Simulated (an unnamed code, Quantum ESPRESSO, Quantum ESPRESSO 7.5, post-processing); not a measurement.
# Re(0001), 4 layers: capacitance across a vacuum gap

Wanted: the capacitance of Re(0001), 4 layers by the effective screening medium.

Calculated with Quantum ESPRESSO 7.5; plane-wave DFT, PBE, GBRV ultrasoft pseudopotentials (geometry by the unnamed code with PAW datasets; geometry under PBE).

**Measured values to reproduce.**

For Re (clean (0001) face), “Anisotropic work function of elemental crystals” (2019, arxiv:1902.07811) quotes earlier work: work function (clean (0001) face) 5.15 eV.

This is a report of a sequence of runs, with most program output left out.

**1. Set-up**

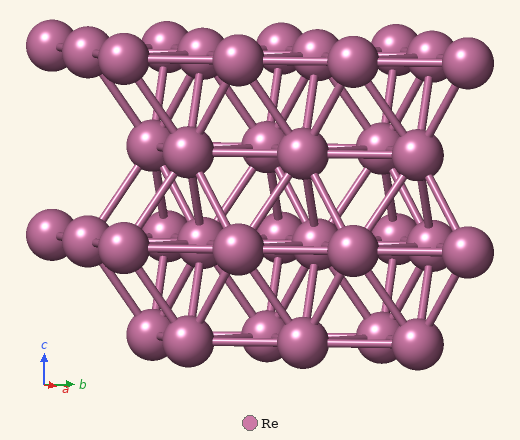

The cell as given, from the side, with the c axis up (rhenium pink). 2×3×1 cells are drawn. Some periodic images of atoms are drawn too.

The cell holds 4 atoms: 4 Re. Cell: a = 2.760 Å, b = 2.760 Å, c = 21.686 Å, α = 90.0°, β = 90.0°, γ = 60.0°. It derives from Re. Vacuum lies along c.

**2. Relaxation with the unnamed code**

A relaxation in the unnamed code fixes the structure of this slab for the runs on it.

File input.yaml:

```yaml
crystal:
  lattice:
    - [2.76, 0.0, 0.0]
    - [1.38, 2.3902301144, 0.0]
    - [0.0, 0.0, 21.6861]
  atoms:
    - { symbol: Re, position: [0.6666666667, 0.6666666667, 0.345843651] }
    - { symbol: Re, position: [0.0, 0.0, 0.4486145503] }
    - { symbol: Re, position: [0.6666666667, 0.6666666667, 0.5513854497] }
    - { symbol: Re, position: [0.0, 0.0, 0.654156349] }
kpoints:
  mp_grid: { grid: [12, 12, 1] }
hamiltonian:
  xc: pbe
scf:
  occupations: { method: fermi_dirac, width: 0.1 }
  convergence: { dr2_threshold: 1.0e-08 }
efield:
  axis: 3
  dipole_correction: true
  ramp_position: 0.97
  ramp_width: 0.04
relax:
  f_tol: 0.01
  constraints: [{ sites: [0, 1] }]
output:
  write_potential: true
  write_density: true
  volumetric_format: npy
```

Launch:

```console
$ dft run input.yaml --threads 4 --pin off --max-ram 8192MiB --backend cpu --events-out ev --progress --plain --runs-dir out
```

The job ended after 9.7 s (4 threads of Arm Neoverse V2, shared host; peak memory 0.43 GiB).

The steps of the relaxation:

```csv
step,energy less that of the first step (eV),largest force component (eV/Å)
1,0.0000,1.5464
2,0.1034,2.7382
3,-0.0852,0.1071
4,-0.0867,0.0167
5,-0.0867,0.0006
```

Relaxation step 2 was tried and not accepted.

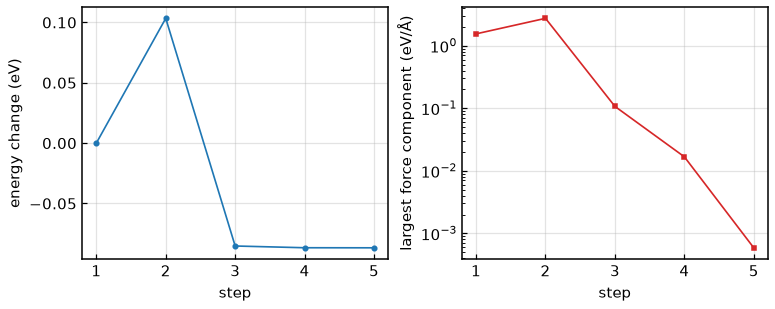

Energy and largest force along the relaxation.

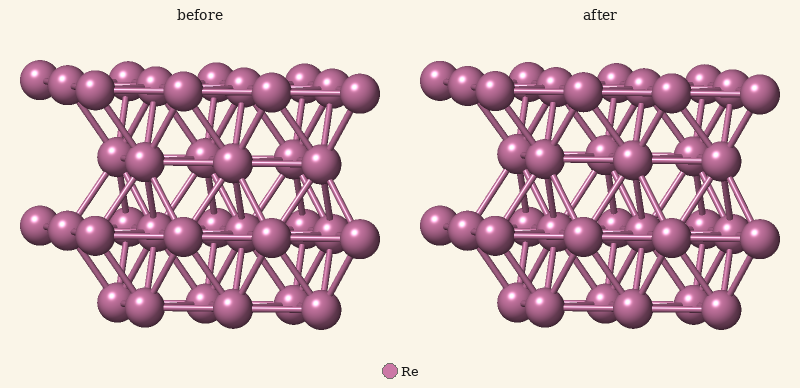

Before and after, at one scale.

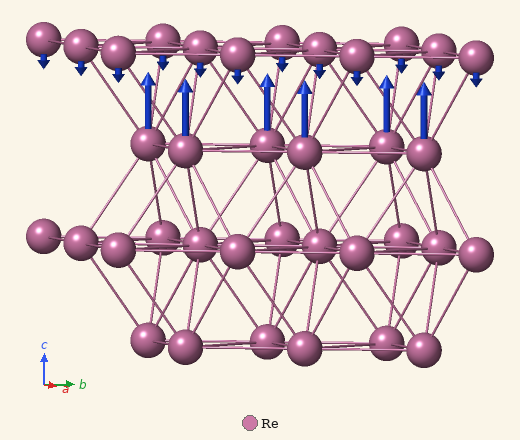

Displacements in the relaxation, exaggerated; the longest in the cell stands for 0.09 Å. 2×3×1 cells are drawn. Some periodic images of atoms are drawn too.

The atoms that moved most (Å):

```csv
atom,dx,dy,dz,length
Re3,0.000,0.000,0.091,0.091
Re4,0.000,0.000,-0.024,0.024
```

Final coordinates:

```xyz
4
Lattice="2.7600 0.0000 0.0000 1.3800 2.3902 0.0000 0.0000 0.0000 21.6861" Properties=species:S:1:pos:R:3
Re    2.7600    1.5935    7.5000
Re    0.0000    0.0000    9.7287
Re    2.7600    1.5935   12.0485
Re    0.0000    0.0000   14.1622
```

The relaxation lowers the energy by 22 meV an atom. Held were the atoms numbered 1 and 2; the forces quoted are those on the free ones.

Read from the output:

- free energy: -43470.1467 eV
- energy at zero smearing: -43470.0947 eV
- smearing term TS: 0.1041 eV
- Fermi energy: 6.971 eV
- symmetry operations: 6
- work function of the upper face: 4.975 eV
- work function of the lower face: 5.127 eV
- dipole along the normal: 0.005554 e·Å

**3. Ground state: charge -0.0198 e**

ESM with bc3 puts vacuum below and a metal electrode at the cell's upper end, z = c/2, which holds the counter charge and sets the zero of potential. tot_charge counts missing electrons, so a negative value adds electrons. The energies and forces that the log prints for charged cells are not used here.

Level of this step: plane-wave DFT, PBE, GBRV ultrasoft pseudopotentials (Quantum ESPRESSO 7.5).

File q0.in:

```
&control
  prefix = 'q0'
  outdir = './out'
  pseudo_dir = './pseudo'
  calculation = 'scf'
  tprnfor = .true.
/
&system
  ibrav = 0
  nat = 4
  ntyp = 1
  ecutwfc = 40
  ecutrho = 200
  occupations = 'smearing'
  smearing = 'mv'
  degauss = 0.02
  assume_isolated = 'esm'
  esm_bc = 'bc3'
  tot_charge = -0.0198
/
&electrons
  conv_thr = 1e-08
  mixing_beta = 0.4
  electron_maxstep = 120
  mixing_mode = 'local-TF'
/
ATOMIC_SPECIES
  Re  186.2070  re_pbe_v1.2.uspp.F.UPF
CELL_PARAMETERS angstrom
  2.75999999997399 0.00000000000000 0.00000000000000
  1.37999999998699 2.39023011442253 0.00000000000000
  0.00000000000000 0.00000000000000 21.68610000000000
ATOMIC_POSITIONS crystal
  Re  0.666666666667 0.666666666667 -0.130549477470
  Re  0.000000000000 0.000000000000 -0.027778578170
  Re  0.666666666667 0.666666666667 0.079191880229
  Re  -0.000000000000 -0.000000000000 0.176661964270
K_POINTS automatic
  12 12 1 0 0 0
```

Launch:

```console
$ OMP_NUM_THREADS=1 mpirun -n 4 pw.x -nk 4 -in q0.in > q0.out
```

Hardware: 4 MPI ranks.

This step gave:

* Fermi energy: -2.269 eV
* vacuum line at the lower end of the cell, over the Fermi level: 5.159 eV
* slope of the potential above: -0.5428 eV/Å
* vacuum line at the upper end of the cell, over the Fermi level: 2.270 eV

The potential energy, planar mean oscillates, so the rows of the table below give means over windows of 2.26 Å about each position, cut where the curve ends. Its maxima inside the range that stand out by 2 % of the span (Å: eV): -1.7: -1.99, 0.6: -1.32, 2.8: -3.28, 6.2: 4.52. Its minima: -2.7: -14.3, -0.8: -14.6, 1.8: -14.5, 3.7: -14.3.

Electrostatic potential energy of an electron; zero at the Fermi level. Table of potential energy, planar mean by z; means over each step:

```csv
z (Å),"potential energy, planar mean (eV)"
-9.71,5.16
-7.45,5.16
-5.19,4.54
-2.93,-9.09
-0.67,-9.57
1.59,-9.55
3.85,-9.32
6.11,3.97
8.37,3.61
10.63,2.67
```

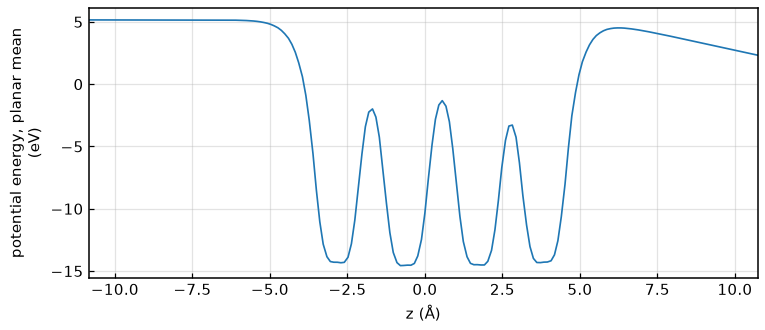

Potential energy, planar mean against z.

The run needed 24 iterations to bring the estimated error under 1e-08 Ry.

Inside the slab this potential holds the local part of the pseudopotentials, which can be repulsive at the nuclei; only its value in the vacuum has a meaning of its own.

Gauss's law asks for a slope of 180.95 q/A = -0.543 eV/Å in the gap; the run gives -0.543.

**4. SCF with pw.x: charge -0.0099 e**

The charge is stepped; where the run before has converged, its density is the start.

q1.in is the input of step 3 with these lines changed:

```diff
@@ -1,3 +1,3 @@
 &control
-  prefix = 'q0'
+  prefix = 'q1'
   outdir = './out'
@@ -18,3 +18,3 @@
   esm_bc = 'bc3'
-  tot_charge = -0.0198
+  tot_charge = -0.0099
 /
@@ -25,2 +25,3 @@
   mixing_mode = 'local-TF'
+  startingpot = 'file'
 /
```

Launch:

```console
$ cp -r out/q0.save out/q1.save
$ OMP_NUM_THREADS=1 mpirun -n 4 pw.x -nk 4 -in q1.in > q1.out
```

Numbers from this step:

* Fermi energy: -3.622 eV
* vacuum line at the lower end of the cell, over the Fermi level: 5.160 eV
* slope of the potential above: -0.2714 eV/Å
* vacuum line at the upper end of the cell, over the Fermi level: 3.622 eV

The electrode's potential over the Fermi level goes from 2.270 to 3.622 eV, the far face's from 5.159 to 5.160 eV.

**5. Self-consistent run**

q2.in is the input of step 4 with these lines changed:

```diff
@@ -1,3 +1,3 @@
 &control
-  prefix = 'q1'
+  prefix = 'q2'
   outdir = './out'
@@ -18,3 +18,3 @@
   esm_bc = 'bc3'
-  tot_charge = -0.0099
+  tot_charge = 0.0
 /
```

Launch:

```console
$ cp -r out/q1.save out/q2.save
$ OMP_NUM_THREADS=1 mpirun -n 4 pw.x -nk 4 -in q2.in > q2.out
```

This step gave:

- Fermi energy: -4.997 eV
- vacuum line at the lower end of the cell, over the Fermi level: 5.157 eV
- slope of the potential above: 4.89e-5 eV/Å
- vacuum line at the upper end of the cell, over the Fermi level: 4.997 eV

The run needed 24 iterations to bring the estimated error under 1e-08 Ry.

The electrode's potential over the Fermi level goes from 3.622 to 4.997 eV, the far face's from 5.160 to 5.157 eV.

**6. Self-consistent run: charge 0.0099 e**

q3.in is the input of step 5 with these lines changed:

```diff
@@ -1,3 +1,3 @@
 &control
-  prefix = 'q2'
+  prefix = 'q3'
   outdir = './out'
@@ -18,3 +18,3 @@
   esm_bc = 'bc3'
-  tot_charge = 0.0
+  tot_charge = 0.0099
 /
```

Launch:

```console
$ cp -r out/q2.save out/q3.save
$ OMP_NUM_THREADS=1 mpirun -n 4 pw.x -nk 4 -in q3.in > q3.out
```

Read from the output:

* Fermi energy: -6.390 eV
* vacuum line at the lower end of the cell, over the Fermi level: 5.165 eV
* slope of the potential above: 0.2715 eV/Å
* vacuum line at the upper end of the cell, over the Fermi level: 6.390 eV

The electrode's potential over the Fermi level goes from 4.997 to 6.390 eV, the far face's from 5.157 to 5.165 eV.

**7. Self-consistent run: charge 0.0198 e**

q4.in is the input of step 6 with these lines changed:

```diff
@@ -1,3 +1,3 @@
 &control
-  prefix = 'q3'
+  prefix = 'q4'
   outdir = './out'
@@ -18,3 +18,3 @@
   esm_bc = 'bc3'
-  tot_charge = 0.0099
+  tot_charge = 0.0198
 /
```

Launch:

```console
$ cp -r out/q3.save out/q4.save
$ OMP_NUM_THREADS=1 mpirun -n 4 pw.x -nk 4 -in q4.in > q4.out
```

This step gave:

| Quantity | Value |
| --- | --- |
| Fermi energy | -7.794 eV |
| vacuum line at the lower end of the cell, over the Fermi level | 5.162 eV |
| slope of the potential above | 0.5430 eV/Å |
| vacuum line at the upper end of the cell, over the Fermi level | 7.794 eV |

The electrode's potential over the Fermi level goes from 6.390 to 7.794 eV, the far face's from 5.165 to 5.162 eV.

**8. Self-consistent run: charge 0.0396 e**

q5.in is the input of step 7 with these lines changed:

```diff
@@ -1,3 +1,3 @@
 &control
-  prefix = 'q4'
+  prefix = 'q5'
   outdir = './out'
@@ -18,3 +18,3 @@
   esm_bc = 'bc3'
-  tot_charge = 0.0198
+  tot_charge = 0.0396
 /
```

Launch:

```console
$ cp -r out/q4.save out/q5.save
$ OMP_NUM_THREADS=1 mpirun -n 4 pw.x -nk 4 -in q5.in > q5.out
```

Read from the output:

| Quantity | Value |
| --- | --- |
| Fermi energy | -10.64 eV |
| vacuum line at the lower end of the cell, over the Fermi level | 5.160 eV |
| slope of the potential above | 1.086 eV/Å |
| vacuum line at the upper end of the cell, over the Fermi level | 10.64 eV |

The electrode's potential over the Fermi level goes from 7.794 to 10.639 eV, the far face's from 5.162 to 5.160 eV.

Gauss's law asks for a slope of 180.95 q/A = 1.086 eV/Å in the gap; the run gives 1.086.

Each curve counts from the Fermi level of its own run.

The potential energy (potential at -0.0198 e) oscillates, so the rows of the table below give means over windows of 2.26 Å about each position, cut where the curve ends. Its maxima inside the range that stand out by 2 % of the span (Å: eV): -1.7: -1.99, 0.6: -1.32, 2.8: -3.28, 6.2: 4.52. Its minima: -2.7: -14.3, -0.8: -14.6, 1.8: -14.5, 3.7: -14.3.

The runs together. Potential energy against z; means over each step:

```csv
z (Å),potential at -0.0198 e (eV),potential at -0.0099 e (eV),potential at 0 e (eV),potential at 0.0099 e (eV),potential at 0.0198 e (eV),potential at 0.0396 e (eV)
-9.71,5.16,5.16,5.16,5.16,5.16,5.16
-7.45,5.16,5.16,5.15,5.16,5.16,5.16
-5.19,4.54,4.54,4.53,4.54,4.54,4.54
-2.93,-9.09,-9.09,-9.09,-9.09,-9.09,-9.09
-0.67,-9.57,-9.57,-9.58,-9.57,-9.57,-9.57
1.59,-9.55,-9.56,-9.56,-9.55,-9.56,-9.56
3.85,-9.32,-9.32,-9.32,-9.33,-9.33,-9.34
6.11,3.97,4.11,4.26,4.42,4.59,4.94
8.37,3.61,4.29,4.99,5.72,6.45,7.95
10.63,2.67,3.82,5.00,6.19,7.40,9.85
```

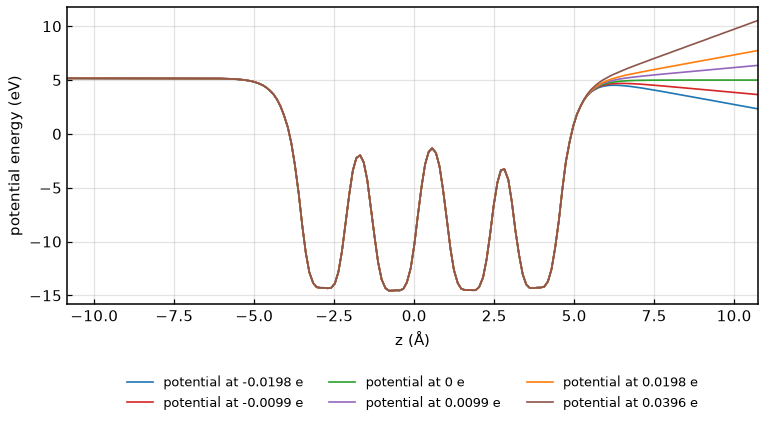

Potential energy, plotted against z.

**9. Potential against charge, and the capacitance**

Numbers from this step:

- mean capacitance (straight-line fit): 1.723 μF/cm²
- effective gap ε₀/C: 5.140 Å

The electrode's potential less the Fermi level by charge of the slab:

```csv
charge of the slab (1e13 e/cm²),electrode's potential less the Fermi level (eV)
-3.00,2.27
-1.50,3.62
0.00,5.00
1.50,6.39
3.00,7.79
6.00,10.6
```

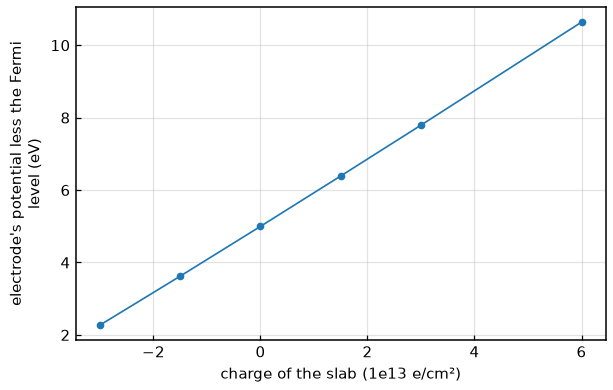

Electrode's potential less the Fermi level, plotted against charge of the slab.

Differential capacitance against charge of the slab:

```csv
charge of the slab (1e13 e/cm²),differential capacitance (μF/cm²)
-2.25,1.78
-0.75,1.75
0.75,1.73
2.25,1.71
4.50,1.69
```

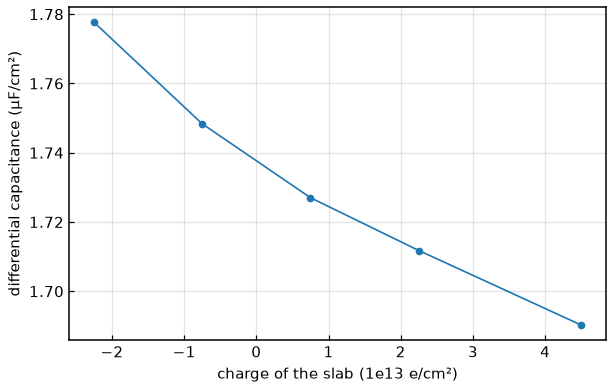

Differential capacitance, plotted against charge of the slab.

**10. Self-consistent run: constant Fermi level -3.0 eV**

GC-SCF turns the question round: the Fermi level is set (gcscf_mu, against the electrode) and the charge is found.

mu0.in is the input of step 8 with these lines changed:

```diff
@@ -1,3 +1,3 @@
 &control
-  prefix = 'q5'
+  prefix = 'mu0'
   outdir = './out'
@@ -18,10 +18,14 @@
   esm_bc = 'bc3'
-  tot_charge = 0.0396
+  lgcscf = .true.
+  gcscf_mu = -3.0
+  gcscf_conv_thr = 0.001
 /
 &electrons
-  conv_thr = 1e-08
-  mixing_beta = 0.4
-  electron_maxstep = 120
-  mixing_mode = 'local-TF'
-  startingpot = 'file'
+  conv_thr = 1e-09
+  mixing_beta = 0.2
+  electron_maxstep = 160
+  mixing_mode = 'TF'
+  diagonalization = 'rmm-davidson'
+  diago_rmm_conv = .false.
+  diago_full_acc = .true.
 /
```

Launch:

```console
$ OMP_NUM_THREADS=1 mpirun -n 4 pw.x -nk 4 -in mu0.in > mu0.out
```

Read from the output:

- Fermi energy: -3 eV
- charge found by GC-SCF: -0.01441 e
- vacuum line at the lower end of the cell, over the Fermi level: 5.153 eV
- slope of the potential above: -0.3951 eV/Å
- vacuum line at the upper end of the cell, over the Fermi level: 3.000 eV

The potential energy, planar mean oscillates, so the rows of the table below give means over windows of 2.26 Å about each position, cut where the curve ends. Its maxima inside the range that stand out by 2 % of the span (Å: eV): -1.7: -1.99, 0.6: -1.33, 2.8: -3.29, 6.3: 4.60. Its minima: -2.7: -14.3, -0.8: -14.6, 1.8: -14.5, 3.7: -14.3.

Electrostatic potential energy of an electron; zero at the Fermi level. Table of potential energy, planar mean by z; means over each step:

```csv
z (Å),"potential energy, planar mean (eV)"
-9.71,5.15
-7.45,5.15
-5.19,4.53
-2.93,-9.10
-0.67,-9.58
1.59,-9.56
3.85,-9.32
6.11,4.04
8.37,3.97
10.63,3.29
```

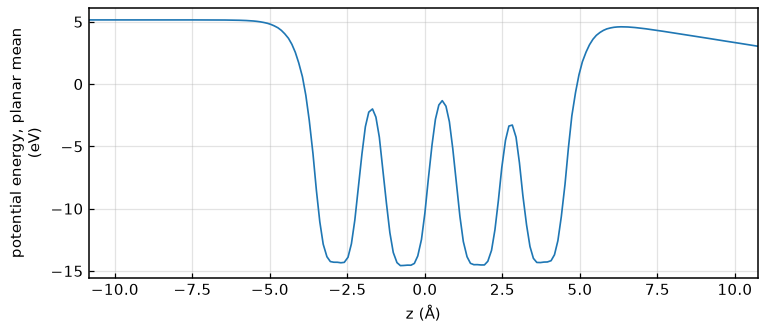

Potential energy, planar mean against z.

Gauss's law asks for a slope of 180.95 q/A = -0.395 eV/Å in the gap; the run gives -0.395.

**11. Ground state: constant Fermi level -5.5 eV**

mu1.in is the input of step 10 with these lines changed:

```diff
@@ -1,3 +1,3 @@
 &control
-  prefix = 'mu0'
+  prefix = 'mu1'
   outdir = './out'
@@ -19,3 +19,3 @@
   lgcscf = .true.
-  gcscf_mu = -3.0
+  gcscf_mu = -5.5
   gcscf_conv_thr = 0.001
```

Launch:

```console
$ OMP_NUM_THREADS=1 mpirun -n 4 pw.x -nk 4 -in mu1.in > mu1.out
```

Read from the output:

- Fermi energy: -5.500 eV
- charge found by GC-SCF: 0.003618 e
- vacuum line at the lower end of the cell, over the Fermi level: 5.152 eV
- slope of the potential above: 0.09925 eV/Å
- vacuum line at the upper end of the cell, over the Fermi level: 5.500 eV

Gauss's law asks for a slope of 180.95 q/A = 0.099 eV/Å in the gap; the run gives 0.099.

(Part 1 of 2 ends here.)

[Logs are printed without paths, hosts, clocks, repeated set-up lines and the standing remarks that a program may print on its own settings, such as how far it seeks lower states.]

[Hosts, paths, dates, database ids (printed as entryN), source tags and the programs' standing remarks are cut or masked in the printed files.]

[Maps of the electrostatic potential energy from the unnamed code leave out the sawtooth potential of an applied field or a dipole correction, so their vacuum need not be flat; planar profiles and work functions include it.]
